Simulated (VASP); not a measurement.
# The band structure of Al₂Au, by element

Al₂Au (space group Fm3̄m, No. 225), with a = 5.960 Å. An LDA calculation by VASP (7 × 7 × 7 k-points). The size of the dots shows how much of each state lies on each element, as shares of the weight projected on atoms.

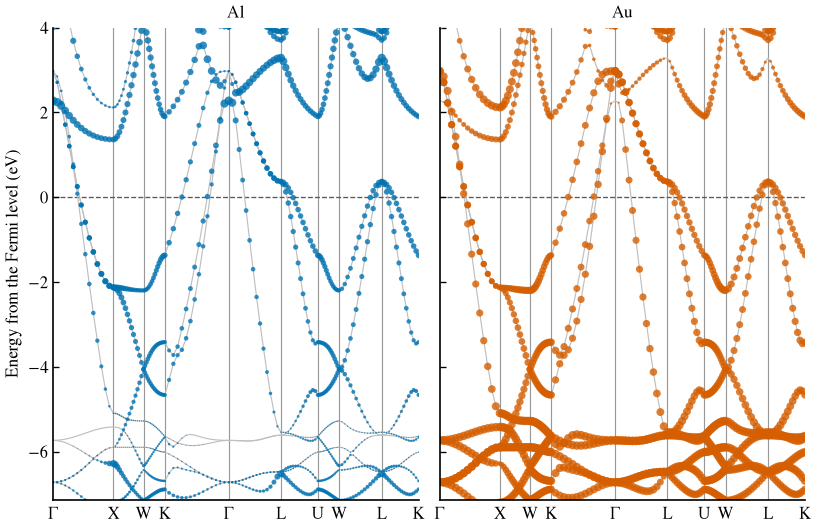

Within 0.3 eV of the Fermi level the states on these lines have 59 % of their weight on Au and 41 % on Al. No spin–orbit coupling is included, which for Au changes the bands noticeably.

Measured cost: 18 s on 2 MPI ranks of Intel Xeon 6975P-C (Granite Rapids), shared host (VASP, SCF and bands, LDA, Al2Au, 3 atoms, k-mesh 7×7×7, cutoff 400 eV).
